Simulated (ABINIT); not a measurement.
# Excitons of MoSe2 (P6_3/mmc) on ever denser meshes, part 2 of 3

Aim: the absorption spectrum of MoSe2 (P6_3/mmc) with electron-hole interaction, and what each part of the kernel does.

ABINIT 10.8.3; PBE and many-body steps on it, plane waves. Known limits of the many-body steps: not at the basis limit; no spin-orbit coupling; coarse k mesh; bindings not settled in the k mesh.

So far. Step 5 (Excitons): The lowest state lies at 1.599 eV, 0.349 eV under the direct gap. Step 6 (Model screening): The lowest state lies at 1.699 eV, 0.249 eV under the direct gap.

The database entry behind the starting cell has ideal inner coordinates that were not refined, so it need not match the best structure at ambient conditions.

**7. Empty states on the mesh, 6×6×2 mesh, 76 bands**

This step: DFT, PBE, plane waves, norm-conserving pseudopotentials.

File run.abi:

```
acell 3*1.0 Angstrom
rprim 
  3.287999999975 0.000000000006 0.000000000000
  -1.643999999993 2.847491527619 0.000000000000
  0.000000000000 0.000000000000 12.900000000000
ntypat 2
znucl 42 34
natom 6
typat 1 1 2 2 2 2
xred 
  0.333333333333 0.666666666667 0.250000000000
  0.666666666667 0.333333333333 0.750000000000
  0.333333333333 0.666666666667 0.625000000000
  0.666666666667 0.333333333333 0.125000000000
  0.333333333333 0.666666666667 0.875000000000
  0.666666666667 0.333333333333 0.375000000000
pp_dirpath "pseudos"
pseudos "Mo.upf, Se.upf"
ecut 48
ngkpt 6 6 2
nshiftk 1
shiftk 0 0 0
kptopt 1
chksymbreak 0
iscf -2
irdden 1
istwfk *1
nband 76
nbdbuf 6
tolwfr 1e-09
nstep 60
prtvol 0
indata_prefix "in"
outdata_prefix "out"
tmpdata_prefix "tmp"
```

Command:

```sh
$ OMP_NUM_THREADS=1 mpirun -n 8 abinit run.abi > log
```

Numbers of over 12 decimals in the logs are rounded to 6 here.

Output:

```text
.Version 10.8.3 of ABINIT. v10.8.2 released Aug 2026.

 Symmetries : space group P6_3/m m c (#194); Bravais hP (primitive hexag.)
[... echo of the input left out ...]
== DATASET  1 ==================================================================
-   mpi_nproc: 8, omp_nthreads: 1 (-1 if OMP is not activated)

--- !DatasetInfo
iteration_state: {dtset: 1, }
dimensions: {natom: 6, nkpt: 14, mband: 76, nsppol: 1, nspinor: 1, nspden: 1, mpw: 12975, }
cutoff_energies: {ecut:  48.0, pawecutdg:  -1.0, }
[...]
0.27096    0.27239    0.27239    0.29986    0.30735    0.33952    0.42825    0.42825
   0.43012    0.43012    0.43865    0.43865    0.44508    0.44508    0.53039    0.54501
   0.62956    0.63666    0.64522    0.70832
 prteigrs : prtvol=0 or 1, do not print more k-points.

== END DATASET(S) ==============================================================
================================================================================

 -outvars: echo values of variables after computation  --------
            nband          76
             nkpt          14
          spgroup         194
 [... the other variables as echoed above ...]

 Calculation completed.
```

Run time: 69 s. Hardware: 8 MPI ranks of Arm Neoverse V1, shared host; peak memory 0.95 GiB; 9.2 min of CPU time.

This step gave:

| Property | Result |
| --- | --- |
| gap | 0.8933 eV |
| k of the valence top | 0, 0, 0 |
| k of the conduction bottom | 0.3333, 0.3333, 0 |
| least direct gap | 1.376 eV |
| k points computed | 14 |
| lowest point of the top converged band, above the valence top | 2.793 eV |

On this mesh the gap is 0.893 eV.

**8. k mesh (6×6×2)**

This step: Bethe-Salpeter equation on PBE with a scissors shift, plane waves, norm-conserving pseudopotentials.

Changes to run.abi since step 7:

```diff
@@ -24,10 +24,21 @@
 chksymbreak 0
-iscf -2
+istwfk *1
+occopt 1
+irdwfk 1
+optdriver 99
+bs_calctype 1
+mbpt_sciss 0.572 eV
+bs_loband 61
+nband 64
+bs_exchange_term 1
+bs_coulomb_term 21
+bs_coupling 0
+bs_algorithm 1
+bs_freq_mesh 0 5 0.05 eV
+zcut 0.1 eV
+ecuteps 3
+ecutwfn 24
+inclvkb 2
+mdf_epsinf 18.62
 irdden 1
-istwfk *1
-nband 76
-nbdbuf 6
-tolwfr 1e-09
-nstep 60
-prtvol 0
 indata_prefix "in"
```

Output:

```text
.Version 10.8.3 of ABINIT. v10.8.2 released Aug 2026.

 Symmetries : space group P6_3/m m c (#194); Bravais hP (primitive hexag.)
[... echo of the input left out ...]
== DATASET  1 ==================================================================
-   mpi_nproc: 8, omp_nthreads: 1 (-1 if OMP is not activated)

--- !DatasetInfo
iteration_state: {dtset: 1, }
dimensions: {natom: 6, nkpt: 14, mband: 64, nsppol: 1, nspinor: 1, nspden: 1, mpw: 4600, }
cutoff_energies: {ecut:  24.0, pawecutdg:  -1.0, }
electrons: {nelect:   1.24000000E+02, charge:   0.00000000E+00, occopt:   1.00000000E+00, tsmear:   1.00000000E-02, }

 Exciton: Calculation of dielectric properties by solving the Bethe-Salpeter equation
 in frequency domain and reciprocal space on a transitions basis set.
 Based on a program developed by L. Reining, V. Olevano, F. Sottile,
 S. Albrecht, and G. Onida. Incorporated in ABINIT by M. Giantomassi.

.Using double precision arithmetic ; gwpc =  8

[... cell and pseudopotentials left out ...]
--------------------------------------------------------------------------------

 ==== K-mesh for the wavefunctions ====
 Number of points in the irreducible wedge :    14
[... list of points left out ...]
 Together with 24 symmetry operations and time-reversal symmetry
 yields    72 points in the full Brillouin Zone.

 ==== Q-mesh for the screening function ====
 Number of points in the irreducible wedge :    14
[... list of points left out ...]
 Together with 24 symmetry operations and time-reversal symmetry
 yields    72 points in the full Brillouin Zone.

 vcoul_init : cutoff-mode = AUXILIARY_FUNCTION
 q-points for optical limit:   1
     1)      0.000010    0.000020    0.000030
 setmesh: FFT mesh size selected  =    20x   20x   80
[...]
average of density, n =  0.151022
 r_s =    1.1649
 omega_plasma =   37.4866 [eV]

. Writing resonant excitonic Hamiltonian on file out_BSR; file size=   0.00 [Gb].
 Direct diagonalization of the resonant excitonic Hamiltonian, Matrix size= 288
. Using LAPACK sequential version.
 Excitonic eigenvalues in eV up to n=   32
   1.84213   1.84220   1.84335   1.84338   1.94288   1.94289   1.94367   1.94370
   1.96134   1.96135   1.96144   1.96145   2.03437   2.03437   2.03640   2.03641
   2.62309   2.62368   2.62850   2.63172   2.63395   2.63444   2.64476   2.64517
   2.64831   2.64844   2.65066   2.66019   2.66636   2.66876   2.67070   2.67096

 First excitonic eigenvalue=    1.84 [eV]
 Last  excitonic eigenvalue=    3.94 [eV]

 GW  direct gap       1.95  0.00 [eV]
 EXC direct gap       1.84  0.00 [eV]
 EXC binding energy   0.11  0.00 [eV]

 Excitonic eigenvalues up to the GW energy gap [eV]
  1 (  1.84  0.00)
  2 (  1.84  0.00)
  3 (  1.84  0.00)
[...]
7 (  1.94  0.00)
  8 (  1.94  0.00)

 Macroscopic dielectric function:
 omega [eV] <KS_RPA_nlf>  <GW_RPA_nlf>  <BSE>
   0.0000   5.2828   0.0000   4.3265   0.0000   4.5416   0.0000
   0.0500   5.2857   0.0121   4.3278   0.0052   4.5431   0.0064
   0.1000   5.2947   0.0244   4.3317   0.0104   4.5479   0.0128
[...]
0.4000   5.4851   0.1093   4.4115   0.0441   4.6465   0.0549
   0.4500   5.5431   0.1272   4.4349   0.0504   4.6756   0.0629

 Writing KS-RPA macroscopic dielectric function without local fields to file: out_RPA_NLF_MDF
 Writing GW-RPA macroscopic dielectric function without local fields to file: out_GW_NLF_MDF
 Writing EXC Macroscopic dielectric function to file: out_EXC_MDF

== END DATASET(S) ==============================================================
================================================================================

 -outvars: echo values of variables after computation  --------
           etotal      0.0000000000E+00
            nband          64
             nkpt          14
          spgroup         194
 [... the other variables as echoed above ...]

 Calculation completed.
```

The job ended after 15 s (8 MPI ranks; peak memory 2.5 GiB; 2 min of CPU time).

This step gave:

| Quantity | Value |
| --- | --- |
| direct gap of the transition levels | 1.948 eV |
| transitions in the window | 288 |
| first strong exciton (over a fiftieth of the strongest listed) | 1.842 eV |
| lowest state | 1.842 eV |
| binding of the lowest state below the direct gap | 0.1059 eV |
| Coulomb term of one mesh cell | 0.1068 eV |

The binding is 0.99 times the screened Coulomb term of one mesh cell (0.11 eV), so it is not shown settled.

The lowest state lies at 1.842 eV, 0.106 eV under the direct gap.

The window of bands is narrower than in the first exciton run, so this row is not like for like with it.

**9. Empty states on the mesh, 9×9×2 mesh, 76 bands**

This step: DFT, PBE, plane waves, norm-conserving pseudopotentials.

Changes to run.abi since step 8:

```diff
@@ -19,3 +19,3 @@
 ecut 48
-ngkpt 6 6 2
+ngkpt 9 9 2
 nshiftk 1
@@ -24,21 +24,10 @@
 chksymbreak 0
+iscf -2
+irdden 1
 istwfk *1
-occopt 1
-irdwfk 1
-optdriver 99
-bs_calctype 1
-mbpt_sciss 0.572 eV
-bs_loband 61
-nband 64
-bs_exchange_term 1
-bs_coulomb_term 21
-bs_coupling 0
-bs_algorithm 1
-bs_freq_mesh 0 5 0.05 eV
-zcut 0.1 eV
-ecuteps 3
-ecutwfn 24
-inclvkb 2
-mdf_epsinf 18.62
-irdden 1
+nband 76
+nbdbuf 6
+tolwfr 1e-09
+nstep 60
+prtvol 0
 indata_prefix "in"
```

Output:

```text
.Version 10.8.3 of ABINIT. v10.8.2 released Aug 2026.

 Symmetries : space group P6_3/m m c (#194); Bravais hP (primitive hexag.)
[... echo of the input left out ...]
== DATASET  1 ==================================================================
-   mpi_nproc: 8, omp_nthreads: 1 (-1 if OMP is not activated)

--- !DatasetInfo
iteration_state: {dtset: 1, }
dimensions: {natom: 6, nkpt: 24, mband: 76, nsppol: 1, nspinor: 1, nspden: 1, mpw: 12986, }
cutoff_energies: {ecut:  48.0, pawecutdg:  -1.0, }
[...]
0.27096    0.27239    0.27239    0.29986    0.30735    0.33952    0.42825    0.42825
   0.43012    0.43012    0.43865    0.43865    0.44508    0.44508    0.53039    0.54501
   0.62956    0.63666    0.64522    0.70832
 prteigrs : prtvol=0 or 1, do not print more k-points.

== END DATASET(S) ==============================================================
================================================================================

 -outvars: echo values of variables after computation  --------
            nband          76
             nkpt          24
          spgroup         194
 [... the other variables as echoed above ...]

 Calculation completed.
```

Run time: 93 s. Hardware: 8 MPI ranks; peak memory 1.1 GiB.

Numbers from this step:

```
gap                                                           : 0.8933 eV
k of the valence top                                          : 0, 0, 0
k of the conduction bottom                                    : 0.3333, 0.3333, 0
least direct gap                                              : 1.376 eV
k points computed                                             : 24
lowest point of the top converged band, above the valence top : 2.740 eV
```

On this mesh the gap is 0.893 eV.

**10. k mesh (9×9×2)**

This step: Bethe-Salpeter equation on PBE with a scissors shift, plane waves, norm-conserving pseudopotentials.

Changes to run.abi since step 9:

```diff
@@ -24,10 +24,21 @@
 chksymbreak 0
-iscf -2
+istwfk *1
+occopt 1
+irdwfk 1
+optdriver 99
+bs_calctype 1
+mbpt_sciss 0.572 eV
+bs_loband 61
+nband 64
+bs_exchange_term 1
+bs_coulomb_term 21
+bs_coupling 0
+bs_algorithm 1
+bs_freq_mesh 0 5 0.05 eV
+zcut 0.1 eV
+ecuteps 3
+ecutwfn 24
+inclvkb 2
+mdf_epsinf 18.62
 irdden 1
-istwfk *1
-nband 76
-nbdbuf 6
-tolwfr 1e-09
-nstep 60
-prtvol 0
 indata_prefix "in"
```

Output:

```text
.Version 10.8.3 of ABINIT. v10.8.2 released Aug 2026.

 Symmetries : space group P6_3/m m c (#194); Bravais hP (primitive hexag.)
[... echo of the input left out ...]
== DATASET  1 ==================================================================
-   mpi_nproc: 8, omp_nthreads: 1 (-1 if OMP is not activated)

--- !DatasetInfo
iteration_state: {dtset: 1, }
dimensions: {natom: 6, nkpt: 24, mband: 64, nsppol: 1, nspinor: 1, nspden: 1, mpw: 4598, }
cutoff_energies: {ecut:  24.0, pawecutdg:  -1.0, }
[...]
Writing KS-RPA macroscopic dielectric function without local fields to file: out_RPA_NLF_MDF
 Writing GW-RPA macroscopic dielectric function without local fields to file: out_GW_NLF_MDF
 Writing EXC Macroscopic dielectric function to file: out_EXC_MDF

== END DATASET(S) ==============================================================
================================================================================

 -outvars: echo values of variables after computation  --------
           etotal      0.0000000000E+00
            nband          64
             nkpt          24
          spgroup         194
 [... the other variables as echoed above ...]

 Calculation completed.
```

Run time: 32 s. Hardware: 8 MPI ranks; peak memory 3.9 GiB; 4.2 min of CPU time.

Numbers from this step:

```yaml
direct_gap_of_the_transition_levels: 1.948 eV
transitions_in_the_window: 648
first_strong_exciton_over_a_fiftieth_of_the_strongest_listed: 1.865 eV
lowest_state: 1.865 eV
binding_of_the_lowest_state_below_the_direct_gap: 0.08339 eV
coulomb_term_of_one_mesh_cell: 0.08151 eV
```

The binding is 1.0 times the screened Coulomb term of one mesh cell (0.08 eV), so it is not shown settled.

The lowest state lies at 1.865 eV, 0.083 eV under the direct gap.

The ε₂ has structure finer than the step of the table below, so its rows give means over 0.25 eV, whole bins alone (the curve runs from 0 to 5 eV). Peaks (eV: height): BSE 1.950: 5.17, 2.800: 14.2; no electron-hole interaction 2.050: 4.80, 2.900: 13.7; Kohn-Sham, no shift 1.500: 4.69, 2.350: 13.8.

Mean over the three Cartesian directions of q; broadening 0.1 eV; transition window only. Limits: finite bands, cutoff and mesh; no spin-orbit coupling; exciton not shown settled in the k mesh. ε₂ against photon energy; means over each step:

```csv
photon energy (eV),BSE,no electron-hole interaction,"Kohn-Sham, no shift"
0.25,0.0273,0.0231,0.0510
0.50,0.0584,0.0492,0.115
0.75,0.0991,0.0822,0.219
1.00,0.161,0.130,0.464
1.25,0.274,0.209,1.76
1.50,0.575,0.385,4.01
1.75,2.35,1.12,2.73
2.00,4.21,3.90,7.73
2.25,3.28,2.73,12.2
2.50,9.02,5.64,12.8
2.75,13.0,11.4,8.21
3.00,12.4,13.2,3.57
3.25,6.39,10.3,1.30
3.50,2.75,4.26,0.496
3.75,1.01,1.90,0.278
4.00,0.427,0.627,0.183
4.25,0.250,0.325,0.130
4.50,0.169,0.208,0.0974
4.75,0.122,0.146,0.0755
```

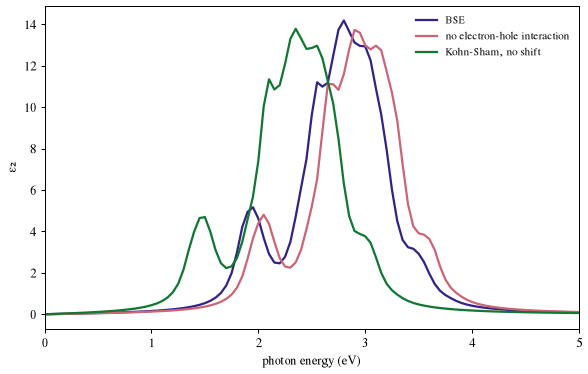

ε₂ against photon energy.

The window of bands is narrower than in the first exciton run, so this row is not like for like with it.

**11. Empty states on the mesh, 12×12×4 mesh, 76 bands**

This step: DFT, PBE, plane waves, norm-conserving pseudopotentials.

Changes to run.abi since step 10:

```diff
@@ -19,3 +19,3 @@
 ecut 48
-ngkpt 9 9 2
+ngkpt 12 12 4
 nshiftk 1
@@ -24,21 +24,10 @@
 chksymbreak 0
+iscf -2
+irdden 1
 istwfk *1
-occopt 1
-irdwfk 1
-optdriver 99
-bs_calctype 1
-mbpt_sciss 0.572 eV
-bs_loband 61
-nband 64
-bs_exchange_term 1
-bs_coulomb_term 21
-bs_coupling 0
-bs_algorithm 1
-bs_freq_mesh 0 5 0.05 eV
-zcut 0.1 eV
-ecuteps 3
-ecutwfn 24
-inclvkb 2
-mdf_epsinf 18.62
-irdden 1
+nband 76
+nbdbuf 6
+tolwfr 1e-09
+nstep 60
+prtvol 0
 indata_prefix "in"
```

Output:

```text
.Version 10.8.3 of ABINIT. v10.8.2 released Aug 2026.

 Symmetries : space group P6_3/m m c (#194); Bravais hP (primitive hexag.)
[... echo of the input left out ...]
== DATASET  1 ==================================================================
-   mpi_nproc: 8, omp_nthreads: 1 (-1 if OMP is not activated)

--- !DatasetInfo
iteration_state: {dtset: 1, }
dimensions: {natom: 6, nkpt: 57, mband: 76, nsppol: 1, nspinor: 1, nspden: 1, mpw: 12988, }
cutoff_energies: {ecut:  48.0, pawecutdg:  -1.0, }
[...]
0.27096    0.27239    0.27239    0.29986    0.30735    0.33952    0.42825    0.42825
   0.43012    0.43012    0.43865    0.43865    0.44508    0.44508    0.53039    0.54501
   0.62956    0.63666    0.64522    0.70832
 prteigrs : prtvol=0 or 1, do not print more k-points.

== END DATASET(S) ==============================================================
================================================================================

 -outvars: echo values of variables after computation  --------
            nband          76
             nkpt          57
          spgroup         194
 [... the other variables as echoed above ...]

 Calculation completed.
```

Wall time 3.9 min (8 MPI ranks); peak memory 1.6 GiB.

This step gave:

```
gap                                                           : 0.8933 eV
k of the valence top                                          : 0, 0, 0
k of the conduction bottom                                    : 0.3333, 0.3333, 0
least direct gap                                              : 1.376 eV
k points computed                                             : 57
lowest point of the top converged band, above the valence top : 2.687 eV
```

On this mesh the gap is 0.893 eV.

**12. k mesh (12×12×4)**

This step: Bethe-Salpeter equation on PBE with a scissors shift, plane waves, norm-conserving pseudopotentials.

Changes to run.abi since step 11:

```diff
@@ -24,10 +24,21 @@
 chksymbreak 0
-iscf -2
+istwfk *1
+occopt 1
+irdwfk 1
+optdriver 99
+bs_calctype 1
+mbpt_sciss 0.572 eV
+bs_loband 61
+nband 64
+bs_exchange_term 1
+bs_coulomb_term 21
+bs_coupling 0
+bs_algorithm 1
+bs_freq_mesh 0 5 0.05 eV
+zcut 0.1 eV
+ecuteps 3
+ecutwfn 24
+inclvkb 2
+mdf_epsinf 18.62
 irdden 1
-istwfk *1
-nband 76
-nbdbuf 6
-tolwfr 1e-09
-nstep 60
-prtvol 0
 indata_prefix "in"
```

Output:

```text
.Version 10.8.3 of ABINIT. v10.8.2 released Aug 2026.

 Symmetries : space group P6_3/m m c (#194); Bravais hP (primitive hexag.)
[... echo of the input left out ...]
== DATASET  1 ==================================================================
-   mpi_nproc: 8, omp_nthreads: 1 (-1 if OMP is not activated)

--- !DatasetInfo
iteration_state: {dtset: 1, }
dimensions: {natom: 6, nkpt: 57, mband: 64, nsppol: 1, nspinor: 1, nspden: 1, mpw: 4610, }
cutoff_energies: {ecut:  24.0, pawecutdg:  -1.0, }
[...]
Writing KS-RPA macroscopic dielectric function without local fields to file: out_RPA_NLF_MDF
 Writing GW-RPA macroscopic dielectric function without local fields to file: out_GW_NLF_MDF
 Writing EXC Macroscopic dielectric function to file: out_EXC_MDF

== END DATASET(S) ==============================================================
================================================================================

 -outvars: echo values of variables after computation  --------
           etotal      0.0000000000E+00
            nband          64
             nkpt          57
          spgroup         194
 [... the other variables as echoed above ...]

 Calculation completed.
```

Run time: 4.4 min. Hardware: 8 MPI ranks; peak memory 8.4 GiB; 35 min of CPU time.

Numbers from this step:

```yaml
direct_gap_of_the_transition_levels: 1.948 eV
transitions_in_the_window: 2304
first_strong_exciton_over_a_fiftieth_of_the_strongest_listed: 1.894 eV
lowest_state: 1.894 eV
binding_of_the_lowest_state_below_the_direct_gap: 0.05404 eV
coulomb_term_of_one_mesh_cell: 0.05341 eV
```

The binding is 1.0 times the screened Coulomb term of one mesh cell (0.05 eV), so it is not shown settled.

The lowest state lies at 1.894 eV, 0.054 eV under the direct gap.

The window of bands is narrower than in the first exciton run, so this row is not like for like with it.

**13. Triplet (no exchange term)**

Changes to run.abi since step 12:

```diff
@@ -19,3 +19,3 @@
 ecut 48
-ngkpt 12 12 4
+ngkpt 3 3 1
 nshiftk 1
@@ -30,6 +30,6 @@
 mbpt_sciss 0.572 eV
-bs_loband 61
-nband 64
-bs_exchange_term 1
-bs_coulomb_term 21
+bs_loband 56
+nband 70
+bs_exchange_term 0
+bs_coulomb_term 11
 bs_coupling 0
@@ -41,4 +41,3 @@
 inclvkb 2
-mdf_epsinf 18.62
-irdden 1
+irdscr 1
 indata_prefix "in"
```

Output:

```text
.Version 10.8.3 of ABINIT. v10.8.2 released Aug 2026.

 Symmetries : space group P6_3/m m c (#194); Bravais hP (primitive hexag.)
[... echo of the input left out ...]
== DATASET  1 ==================================================================
-   mpi_nproc: 8, omp_nthreads: 1 (-1 if OMP is not activated)

--- !DatasetInfo
iteration_state: {dtset: 1, }
dimensions: {natom: 6, nkpt: 3, mband: 70, nsppol: 1, nspinor: 1, nspden: 1, mpw: 4586, }
cutoff_energies: {ecut:  24.0, pawecutdg:  -1.0, }
[...]
Writing KS-RPA macroscopic dielectric function without local fields to file: out_RPA_NLF_MDF
 Writing GW-RPA macroscopic dielectric function without local fields to file: out_GW_NLF_MDF
 Writing EXC Macroscopic dielectric function to file: out_EXC_MDF

== END DATASET(S) ==============================================================
================================================================================

 -outvars: echo values of variables after computation  --------
           etotal      0.0000000000E+00
            nband          70
             nkpt           3
          spgroup         194
 [... the other variables as echoed above ...]

 Calculation completed.
```

Elapsed: 14 s, on 8 MPI ranks; peak memory 1.1 GiB; 1.9 min of CPU time.

The lowest triplet lies at 1.488 eV; without spin-orbit coupling triplets are dark, so no spectrum is read.

[end of part 2 of 3]

[Paths, hosts, dates, memory and timing lines, banners, echoed tables and standing remarks are left out of the program output.]

[Logs are printed without paths, hosts, clocks, repeated set-up lines and the standing remarks that a program may print on its own settings, such as how far it seeks lower states.]

[Runs of the session that timed out or met a known fault of the program may be left out.]

[Hosts, paths, dates, database ids (printed as entryN), source tags and the programs' standing remarks are cut or masked in the printed files.]

[G0W0 gaps are taken among the corrected bands and points alone; a level outside them can change the order at an edge.]

[Where the unnamed code stands beside ABINIT at settings called matched, ABINIT's density can come from a denser mesh and the files from another edition; pairs whose starting gaps differed by over 0.03 eV were left out, so agreement reads better than it is.]
